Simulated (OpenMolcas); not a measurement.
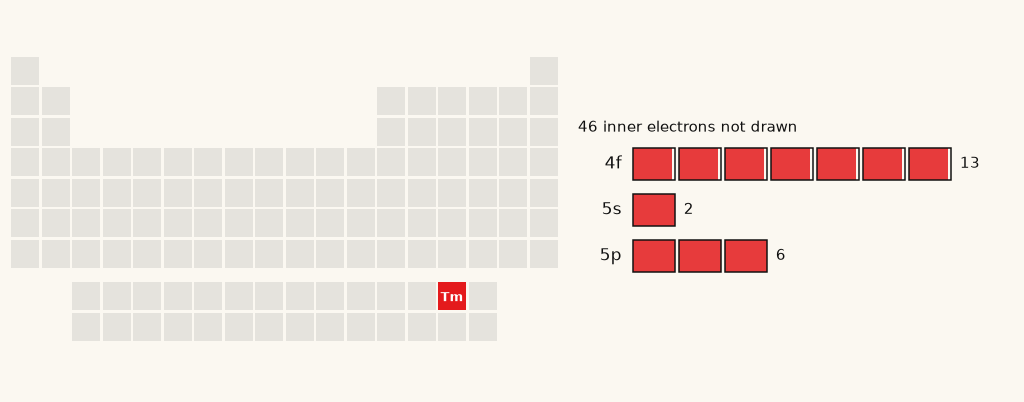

Figure 1. Left, the place of thulium in the periodic table; right, the outer shells of the leading configuration of the lowest level: a box for each of the 2l + 1 orbitals, shaded by the share of the shell that is filled, with the electron count at the right.

**Multiconfigurational calculation, with input and output: Tm²⁺**

- system: Tm²⁺, among 6 point charges of −0.5 e at 2.26 Å, trigonal antiprism (D3d), axial distortion 0.87, whose field is part of the energies.
- method: state-averaged SS-CASPT2, IPEA shift 0.25, imaginary shift 0.1 hartree, closed shells 5s 5p correlated, active space 13 electrons in the shell 4f, basis ANO-RCC-VTZP, DKH2 scalar Hamiltonian, spin-orbit coupling by RASSI with atomic mean-field integrals (OpenMolcas)

## The input
```
&GATEWAY
Coord
1

Tm 0.0 0.0 0.0
Basis=ANO-RCC-VTZP
Group=XYZ
NoMove
AngMom=0.0 0.0 0.0
AMFI
XField
3 Angstrom 0
0.000000 1.669440 1.523341 -0.500000
1.445778 -0.834720 1.523341 -0.500000
1.445778 0.834720 -1.523341 -0.500000
&SEWARD
&RASSCF
FileOrb=start.orb
Symmetry=2
Spin=2
nActEl=13 0 0
Inactive=15 12
Ras2=0 7
CIRoot=7 7 1
SDav=7
CIMx=300
Iter=120 100
PrWF=0.3
OrbListing=Nothing
MaxOrb=0
>>> COPY $Project.JobIph JOB001
&RASSI
NrOfJobIphs=1 7
1 2 3 4 5 6 7
IphNames
JOB001
EJob
SpinOrbit
DIPRint=1.0
SOCoupling=1000.0
Subsets=2
Property=9
'ANGMOM' 1 'ANGMOM' 2 'ANGMOM' 3 'MLTPL  1' 1 'MLTPL  1' 2 'MLTPL  1' 3
'AMFI' 1 'AMFI' 2 'AMFI' 3
SOProperty=3
'ANGMOM' 1 'ANGMOM' 2 'ANGMOM' 3
>>> COPY JOB001 $Project.JobIph
&CASPT2
Multistate=7 1 2 3 4 5 6 7
NoMult
Frozen=14 9
IPEA=0.25
Imaginary=0.1
MaxIter=60
WThr=0.0 0.3 0.05
PrWF=0.5
NoMix
```

The file start.orb holds starting orbitals from an earlier step. A driver script formed the levels outside the program, from RASSI's spin-orbit matrix and the CASPT2 energies (for multi-state variants, the effective Hamiltonian), averaged over the components of each term or state. The log and the time are those of the CASPT2 step.

Run as:
```bash
OMP_NUM_THREADS=1 MOLCAS_MEM=2252 MOLCAS_PROJECT=a pymolcas a.inp > a.log  # once for each step of the input, in one work folder
```

## The program's output (extracts)
```
--- CASPT2 ---
Orbital specifications:
      -----------------------

      Symmetry species                           1   2
                                                ag  au
      Frozen orbitals                           14   9
      Inactive orbitals                          1   3
      Active orbitals                            0   7
      Secondary orbitals                        36  34
      Deleted orbitals                           0   0
      Number of basis functions                 51  53
Type of calculation                        SS-CASPT2
      Fock operator                              state-specific
      IPEA shift                                 0.25
      Real shift                                 0.00
      Imaginary shift                            0.10
      The input orbitals will be transformed to quasi-canonical
Reference energy:      -13555.5054938199
      E2 (Non-variational):      -1.2578481118
      Shift correction:          -0.0003850769
      E2 (Variational):          -1.2582331887
      Total energy:          -13556.7637270086
      Residual norm:              0.0000001191
      Reference weight:           0.85079
      Contributions to the CASPT2 correlation energy
      Active & Virtual Only:         -0.6922718406
      One Inactive Excited:          -0.3976578053
      Two Inactive Excited:          -0.1679184659
Reference energy:      -13555.5054308039
      E2 (Non-variational):      -1.2581063386
      Shift correction:          -0.0003855976
      E2 (Variational):          -1.2584919362
      Total energy:          -13556.7639227401
      Residual norm:              0.0000001354
      Reference weight:           0.85067
      Contributions to the CASPT2 correlation energy
      Active & Virtual Only:         -0.6924212081
      One Inactive Excited:          -0.3977599449
      Two Inactive Excited:          -0.1679251856
::    CASPT2 Root  1     Total energy: -13556.76372701
::    CASPT2 Root  2     Total energy: -13556.76392274
::    CASPT2 Root  3     Total energy: -13556.76391319
::    CASPT2 Root  4     Total energy: -13556.76273894
::    CASPT2 Root  5     Total energy: -13556.76273999
::    CASPT2 Root  6     Total energy: -13556.76021917
::    CASPT2 Root  7     Total energy: -13556.76024162
```

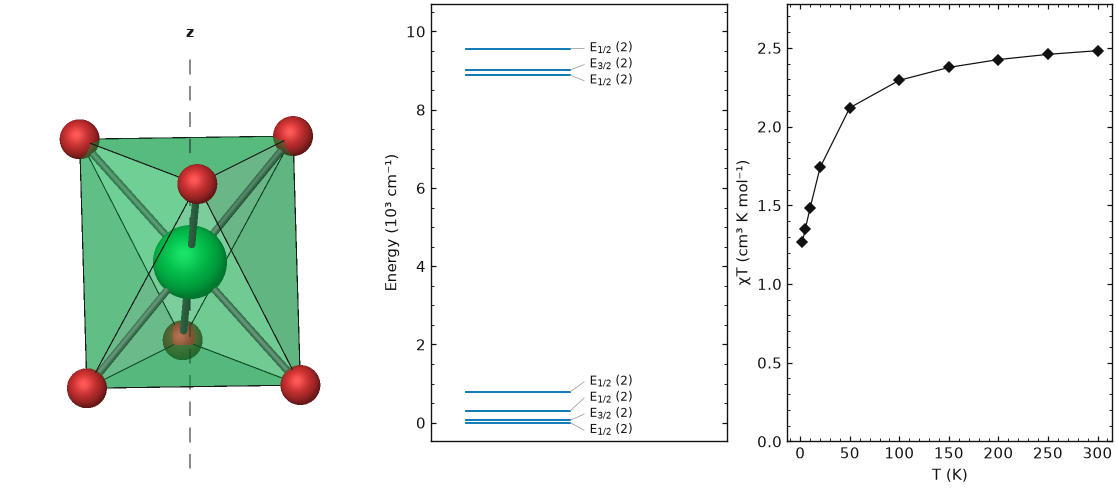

Figure 2. Tm²⁺ (4f¹³) among 6 point charges of −0.5 e at 2.26 Å, arranged as: trigonal antiprism (D3d), axial distortion 0.87, with its levels and susceptibility. Labels give the representation in O, Td, D4 or D3 as the site allows (double group for half-integer spin) where it could be assigned and, in brackets, the degeneracy; spin-free states, where drawn, share the zero of the spin-orbit levels. Powder susceptibility by Van Vleck's formula. The ground level is E₁/₂, a Kramers doublet, 100 % from states of spin multiplicity 2, effective J = 3.50, with |mJ| = 1/2 the largest share (93 %). Its principal g values are 0.74, 4.37 and 4.37, easy-plane. The next level lies at 62 cm⁻¹ (E₃/₂). The lowest J multiplet spreads over 791 cm⁻¹. χT is 1.26 cm³ K mol⁻¹ at 2 K and 2.48 at 300 K, an effective moment of 4.46 μB.

## Key numbers

| quantity | value |
| --- | --- |
| outcome | converged |
| energy of the lowest spin-free term | −13556.76392 hartree |
| energy of the lowest spin-orbit level | −13556.78113 hartree |
| CASPT2 correlation energy | −1.2584 hartree |
| largest spread among components of a term | 2.1 cm⁻¹ |
| lowest reference weight | 0.851 |
| hardware | 1 CPU thread, shared host |
| wall time | 4.4 s |

## Remarks

To bear in mind: point charges have no covalency.
